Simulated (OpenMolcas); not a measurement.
## Run report: Ti²⁺, multiconfigurational calculation

System: Ti²⁺, among 6 point charges of −1.5 e at 1.92 Å, octahedron (Oh), whose field is part of the energies.
Method: state-averaged CASSCF, active space 2 electrons in the shell 3d, basis ANO-RCC-VDZP, DKH2 scalar Hamiltonian, spin-orbit coupling by RASSI with atomic mean-field integrals (OpenMolcas).

**The input**
```
&GATEWAY
Coord
1

Ti 0.0 0.0 0.0
Basis=ANO-RCC-VDZP
Group=XYZ
NoMove
AngMom=0.0 0.0 0.0
AMFI
XField
3 Angstrom 0
1.920000 0.000000 0.000000 -1.500000
0.000000 1.920000 0.000000 -1.500000
0.000000 0.000000 1.920000 -1.500000
&SEWARD
&RASSCF
FileOrb=start.orb
Symmetry=1
Spin=3
nActEl=2 0 0
Inactive=3 6
Ras2=5 0
CIRoot=10 10 1
SDav=10
CIMx=300
Iter=120 100
PrWF=0.3
OrbListing=Nothing
MaxOrb=0
>>> COPY $Project.JobIph JOB001
&RASSCF
FileOrb=start.orb
Symmetry=1
Spin=1
nActEl=2 0 0
Inactive=3 6
Ras2=5 0
CIRoot=15 15 1
SDav=15
CIMx=300
Iter=120 100
PrWF=0.3
OrbListing=Nothing
MaxOrb=0
>>> COPY $Project.JobIph JOB002
&RASSI
NrOfJobIphs=2 10 15
1 2 3 4 5 6 7 8 9 10
1 2 3 4 5 6 7 8 9 10 11 12 13 14 15
IphNames
JOB001
JOB002
EJob
SpinOrbit
DIPRint=1.0
SOCoupling=1000.0
Subsets=2
Property=9
'ANGMOM' 1 'ANGMOM' 2 'ANGMOM' 3 'MLTPL  1' 1 'MLTPL  1' 2 'MLTPL  1' 3
'AMFI' 1 'AMFI' 2 'AMFI' 3
SOProperty=3
'ANGMOM' 1 'ANGMOM' 2 'ANGMOM' 3
```

The file start.orb holds starting orbitals from an earlier step. A driver script formed the levels outside the program, from RASSI's spin-orbit matrix and the active-space energies, averaged over the components of each term or state.

Command:
```bash
OMP_NUM_THREADS=1 MOLCAS_MEM=1689 MOLCAS_PROJECT=a pymolcas a.inp > a.log  # once for each step of the input, in one work folder
```

**Output (extracts)**
```
--- SEWARD ---
Basis set label: TI.ANO-RCC...5S4P2D1F.

      Electronic valence basis set:
      ------------------
      Associated Effective Charge  22.000000 au
      Associated Actual Charge     22.000000 au
      Nuclear Model: Point charge

      Shell  nPrim  nBasis  Cartesian Spherical Contaminant
         s      21       5        X
         p      15       4        X
         d      10       2                 X
         f       6       1                 X
                  Relativistic Douglas-Kroll-Hess integrals:
                    - DKH order of Hamiltonian: 2
                    - DKH order of Properties : 0
                  Atomic mean-field integrals
--- RASSCF ---
Wave function specifications:
      -----------------------------

      Number of closed shell electrons          18
      Number of electrons in active shells       2
      Max number of holes in RAS1 space          0
      Max nr of electrons in RAS3 space          0
      Number of inactive orbitals                9
      Number of active orbitals                  5
      Number of secondary orbitals              20
      Spin quantum number                      1.0
      State symmetry                             1
Orbital specifications:
      -----------------------

      Symmetry species                           1   2
                                                ag  au
      Frozen orbitals                            0   0
      Inactive orbitals                          3   6
      Active orbitals                            5   0
      RAS1 orbitals                              0   0
      RAS2 orbitals                              5   0
      RAS3 orbitals                              0   0
      Secondary orbitals                         7  13
      Deleted orbitals                           0   0
      Number of basis functions                 15  19
      Number of CSFs                            10
      Number of root(s) required                10
      Iter CI   SX   CI       RASSCF       Energy    max ROT     max BLB   max BLB  Level Ln srch  Step   QN
          iter iter root      energy       change     param      element    value   shift minimum  type update
 Nr of preliminary CI iterations:   1
        1   1    5    0  -857.00736397    0.00E+00  -7.58E-02    4  10 2 -5.35E-02*  0.67   0.00    SX    NO
        2   1    5    0  -857.01788656   -1.05E-02* -2.78E-02    5  11 2  1.60E-02*  0.70   0.00    SX    NO
        3   1    5    0  -857.01958120   -1.69E-03* -1.47E-02    8  15 1  7.72E-03*  0.70   0.00    SX    NO
        4   1    5    0  -857.02000982   -4.29E-04* -7.28E-03    8  15 1  3.82E-03*  0.70   0.00    SX    NO
        5   1    4    0  -857.02012162   -1.12E-04* -7.46E-03    8  15 1  1.90E-03*  0.70   2.05    LS   YES
        6   1    4    0  -857.02016142   -3.98E-05*  5.19E-04    5  11 2 -5.71E-04*  0.70   1.03    QN   YES
        7   1    4    0  -857.02016212   -6.99E-07* -4.40E-04    5  11 2 -2.45E-04*  0.70   1.85    LS   YES
        8   1    4    0  -857.02016231   -1.87E-07*  2.00E-04    6  16 2  9.54E-05   0.70   1.00    QN   YES
        9   1    4    0  -857.02016234   -3.90E-08* -3.87E-05    6   9 2  4.84E-05   0.70   1.26    QN   YES
       10   1    3    0  -857.02016235   -3.91E-09  -5.89E-06    6   9 2  1.31E-05   0.70   1.17    QN   YES
      Convergence after 10 iterations
       11   1    3    0  -857.02016235   -2.12E-10  -5.89E-06    5   8 2  1.90E-06   0.70   1.17    QN   YES
      Natural orbitals and occupation numbers for root  1
      sym 1:   0.054346   0.945654   0.054346   0.945654  -0.000000
      Natural orbitals and occupation numbers for root  2
      sym 1:   0.946364   0.946364   0.000000   0.053636   0.053636
      Natural orbitals and occupation numbers for root  3
      sym 1:   0.946362   0.053638   0.053638   0.946362   0.000000
::    RASSCF root number  1 Total energy:   -857.07278534
::    RASSCF root number  2 Total energy:   -857.07278534
::    RASSCF root number  3 Total energy:   -857.07278534
::    RASSCF root number  4 Total energy:   -857.02759056
::    RASSCF root number  5 Total energy:   -857.02759056
::    RASSCF root number  6 Total energy:   -857.02759056
::    RASSCF root number  7 Total energy:   -856.97668164
::    RASSCF root number  8 Total energy:   -856.97668164
::    RASSCF root number  9 Total energy:   -856.97668164
::    RASSCF root number 10 Total energy:   -856.97045087
--- RASSCF ---
Wave function specifications:
      -----------------------------

      Number of closed shell electrons          18
      Number of electrons in active shells       2
      Max number of holes in RAS1 space          0
      Max nr of electrons in RAS3 space          0
      Number of inactive orbitals                9
      Number of active orbitals                  5
      Number of secondary orbitals              20
      Spin quantum number                      0.0
      State symmetry                             1
Orbital specifications:
      -----------------------

      Symmetry species                           1   2
                                                ag  au
      Frozen orbitals                            0   0
      Inactive orbitals                          3   6
      Active orbitals                            5   0
      RAS1 orbitals                              0   0
      RAS2 orbitals                              5   0
      RAS3 orbitals                              0   0
      Secondary orbitals                         7  13
      Deleted orbitals                           0   0
      Number of basis functions                 15  19
      Number of CSFs                            15
      Number of root(s) required                15
      Iter CI   SX   CI       RASSCF       Energy    max ROT     max BLB   max BLB  Level Ln srch  Step   QN
          iter iter root      energy       change     param      element    value   shift minimum  type update
 Nr of preliminary CI iterations:   1
        1   1    4    0  -856.96508916    0.00E+00  -1.10E-02    6  13 1 -5.80E-03*  0.70   0.00    SX    NO
        2   1    5    0  -856.96578204   -6.93E-04* -4.21E-03    4  12 2 -7.27E-03*  0.69   0.00    SX    NO
        3   1    5    0  -856.96592865   -1.47E-04* -2.10E-03    4  12 2 -3.00E-03*  0.68   0.00    SX    NO
        4   1    5    0  -856.96596557   -3.69E-05*  1.08E-03    4  12 2 -1.50E-03*  0.68   0.00    SX    NO
        5   1    4    0  -856.96597500   -9.43E-06*  1.10E-03    4  12 2 -7.36E-04*  0.68   2.03    LS   YES
        6   1    4    0  -856.96597826   -3.26E-06*  4.49E-05    4   9 2  7.94E-05   0.68   1.01    QN   YES
        7   1    4    0  -856.96597828   -1.71E-08* -3.87E-05    4   9 2  2.95E-05   0.68   1.79    QN   YES
        8   1    3    0  -856.96597828   -4.47E-09  -2.47E-06    4   9 2 -4.51E-06   0.68   1.02    QN   YES
      Convergence after  8 iterations
        9   1    3    0  -856.96597828   -4.33E-11  -2.47E-06    6   8 2 -2.04E-06   0.68   1.02    QN   YES
      Natural orbitals and occupation numbers for root  1
      sym 1:   0.978730   0.927064   0.053072   0.041133   0.000001
      Natural orbitals and occupation numbers for root  2
      sym 1:   0.052012   0.931726   0.000001   0.974031   0.042230
      Natural orbitals and occupation numbers for root  3
      sym 1:   0.050020   0.944786   0.046837   0.958357   0.000000
::    RASSCF root number  1 Total energy:   -857.02376890
::    RASSCF root number  2 Total energy:   -857.02376890
::    RASSCF root number  3 Total energy:   -857.02376890
::    RASSCF root number  4 Total energy:   -857.02240325
::    RASSCF root number  5 Total energy:   -857.02240325
::    RASSCF root number  6 Total energy:   -856.97344308
::    RASSCF root number  7 Total energy:   -856.96714855
::    RASSCF root number  8 Total energy:   -856.96714855
::    RASSCF root number  9 Total energy:   -856.96714855
::    RASSCF root number 10 Total energy:   -856.95503412
::    RASSCF root number 11 Total energy:   -856.95503412
::    RASSCF root number 12 Total energy:   -856.95503412
::    RASSCF root number 13 Total energy:   -856.90514748
::    RASSCF root number 14 Total energy:   -856.90514748
::    RASSCF root number 15 Total energy:   -856.82327504
--- RASSI ---
SPIN-FREE ENERGIES:
  (Shifted by EMIN (a.u.) =       -857.0727853373)

 SF State       Relative EMIN(au)   Rel lowest level(eV)    D:o, cm**(-1)      L_eff

     1             0.0000000000        0.0000000000              0.0000         2.9
     2             0.0000000000        0.0000000000              0.0000         2.9
     3             0.0000000000        0.0000000000              0.0000         2.9
     4             0.0451947803        1.2298126233           9919.1077         3.0
     5             0.0451947803        1.2298126233           9919.1077         3.0
     6             0.0451947803        1.2298126233           9919.1077         3.0
    11             0.0490164355        1.3338051599          10757.8641         2.8
    12             0.0490164355        1.3338051599          10757.8641         2.8
    13             0.0490164355        1.3338051599          10757.8641         2.8
    14             0.0503820921        1.3709665677          11057.5911         3.0
    15             0.0503820921        1.3709665677          11057.5911         3.0
     8             0.0961036943        2.6151147446          21092.3229         1.2
     9             0.0961036943        2.6151147446          21092.3229         1.2
     7             0.0961036943        2.6151147446          21092.3229         1.2
    16             0.0993422585        2.7032405656          21803.1056         3.4
    10             0.1023344653        2.7846626613          22459.8190         3.0
    17             0.1056367866        2.8745234013          23184.5948         3.4
    18             0.1056367866        2.8745234013          23184.5948         3.4
    19             0.1056367866        2.8745234013          23184.5948         3.4
    20             0.1177512222        3.2041739889          25843.4061         4.0
    21             0.1177512222        3.2041739889          25843.4061         4.0
    22             0.1177512222        3.2041739889          25843.4061         4.0
    23             0.1676378585        4.5616585173          36792.2572         3.2
    24             0.1676378585        4.5616585173          36792.2572         3.2
    25             0.2495102971        6.7895210679          54761.1805         1.7
     Dipole printing threshold changed to   1.00000000E+00
Eigenvalues of complex Hamiltonian:
   -----------------------------------
  (Shifted by EMIN (a.u.) =       -857.0727853373)

 SO State       Relative EMIN(au)   Rel lowest level(eV)    D:o, cm**(-1)     J-value

     1            -0.0003646152        0.0000000000              0.0000         2.1
     2            -0.0003646152        0.0000000000              0.0000         2.2
     3            -0.0003531791        0.0003111920              2.5099         2.1
     4            -0.0003531791        0.0003111920              2.5099         2.2
     5            -0.0003531791        0.0003111920              2.5099         2.2
     6             0.0003349385        0.0190358252            153.5343         2.2
     7             0.0003349385        0.0190358252            153.5343         3.1
     8             0.0003349385        0.0190358252            153.5343         3.1
     9             0.0006807784        0.0284466088            229.4374         3.1
    10             0.0449563703        1.2332468414           9946.8066         2.3
    11             0.0449607167        1.2333651114           9947.7605         2.4
    12             0.0449607167        1.2333651114           9947.7605         2.4
    13             0.0449607167        1.2333651114           9947.7605         2.5
    14             0.0453183531        1.2430968959          10026.2526         2.8
    15             0.0453183531        1.2430968959          10026.2526         2.8
    16             0.0453183531        1.2430968959          10026.2526         2.5
    17             0.0453261097        1.2433079635          10027.9550         2.9
    18             0.0453261097        1.2433079635          10027.9550         2.5
    19             0.0491229450        1.3466251132          10861.2640         2.2
    20             0.0491229450        1.3466251132          10861.2640         2.3
    21             0.0491229450        1.3466251132          10861.2640         2.3
    22             0.0503768269        1.3807449801          11136.4593         2.4
    23             0.0503768269        1.3807449801          11136.4593         2.4
    24             0.0955850211        2.6109226129          21058.5111         0.5
    25             0.0958808160        2.6189716014          21123.4305         0.9
    26             0.0958808160        2.6189716014          21123.4305         0.9
    27             0.0958808160        2.6189716014          21123.4305         1.1
    28             0.0963219009        2.6309741339          21220.2375         1.8
    29             0.0963219009        2.6309741339          21220.2375         1.8
    30             0.0963219009        2.6309741339          21220.2375         1.1
    31             0.0963343902        2.6313139850          21222.9786         2.0
    32             0.0963343902        2.6313139850          21222.9786         1.1
    33             0.0994098438        2.7150013416          21897.9626         2.7
    34             0.1022659076        2.7927187964          22524.7962         2.5
    35             0.1022659076        2.7927187964          22524.7962         2.7
    36             0.1022659076        2.7927187964          22524.7962         2.5
    37             0.1057294610        2.8869668840          23284.9582         2.8
    38             0.1057294610        2.8869668840          23284.9582         2.6
    39             0.1057294610        2.8869668840          23284.9582         2.6
    40             0.1177539992        3.2141712383          25924.0393         2.3
    41             0.1177539992        3.2141712383          25924.0393         3.3
Weights of the five most important spin-orbit-free states for each spin-orbit state.

 SO State  Total energy (au)           Spin-free states, spin, and weights
 -------------------------------------------------------------------------------------------------------
    1        -0.000365       3 1.0  0.6615    2 1.0  0.1821    1 1.0  0.1559    6 1.0  0.0002    5 1.0  0.0001
    2        -0.000365       1 1.0  0.5104    2 1.0  0.4843    3 1.0  0.0048    4 1.0  0.0002    5 1.0  0.0001
    3        -0.000353       2 1.0  0.4997    3 1.0  0.4962    1 1.0  0.0039    5 1.0  0.0001    4 1.0  0.0001
    4        -0.000353       1 1.0  0.4970    2 1.0  0.2716    3 1.0  0.2312    6 1.0  0.0001    5 1.0  0.0000
    5        -0.000353       1 1.0  0.4989    3 1.0  0.2724    2 1.0  0.2285    6 1.0  0.0001    4 1.0  0.0000
    6         0.000335       3 1.0  0.4923    2 1.0  0.4884    1 1.0  0.0191    4 1.0  0.0001    5 1.0  0.0001
    7         0.000335       3 1.0  0.4992    1 1.0  0.4890    2 1.0  0.0117    6 1.0  0.0001    4 1.0  0.0000
    8         0.000335       2 1.0  0.4998    1 1.0  0.4917    3 1.0  0.0084    6 1.0  0.0001    5 1.0  0.0000
    9         0.000681       1 1.0  0.3333    2 1.0  0.3333    3 1.0  0.3333   16 0.0  0.0000    9 1.0  0.0000
   10         0.044956       5 1.0  0.3333    6 1.0  0.3333    4 1.0  0.3333   12 0.0  0.0000   11 0.0  0.0000
   11         0.044961       6 1.0  0.4866    5 1.0  0.2814    4 1.0  0.2052   12 0.0  0.0148   11 0.0  0.0115
   12         0.044961       6 1.0  0.4866    4 1.0  0.2814    5 1.0  0.2052   11 0.0  0.0148   12 0.0  0.0116
```

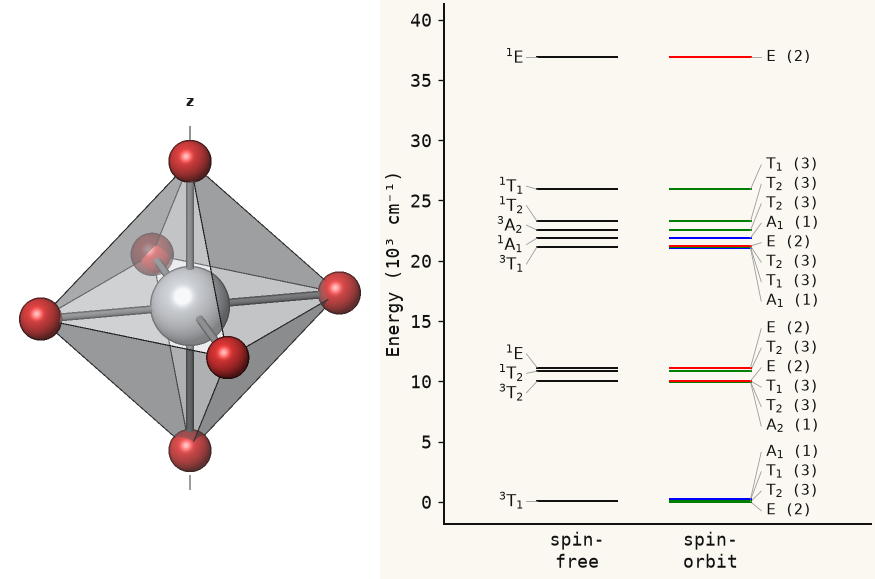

*Ti²⁺ (3d²) among 6 point charges of −1.5 e at 1.92 Å, arranged as: octahedron (Oh), with its levels. Labels give the representation in O, Td, D4 or D3 as the site allows (double group for half-integer spin) where it could be assigned and, in brackets, the degeneracy; spin-free states, where drawn, share the zero of the spin-orbit levels.*

The ground level is E, doubly degenerate, 100 % from states of spin multiplicity 3. Its principal g values are all close to zero. The next level lies at 2.5 cm⁻¹ (T₂). The lowest spin-free state is ³T₁, from the free-ion F term; of the same spin there follow at 9,920 cm⁻¹ (³T₂), 21,100 cm⁻¹ (³T₁) and 22,500 cm⁻¹ (³A₂) above it.

**Results in brief**

- outcome: converged
- energy of the lowest spin-free term: −857.07279 hartree
- energy of the lowest spin-orbit level: −857.07315 hartree
- largest spread among components of a term: 0.0 cm⁻¹
- hardware: 1 thread of Arm Neoverse V2, 24 GiB of memory available, shared host
- wall time: 4.5 s

**Remarks**

Without dynamic correlation the splittings between terms come out too large, often by 20 to 50 %. To bear in mind: point charges lack covalency, field too small at true ligand charges.
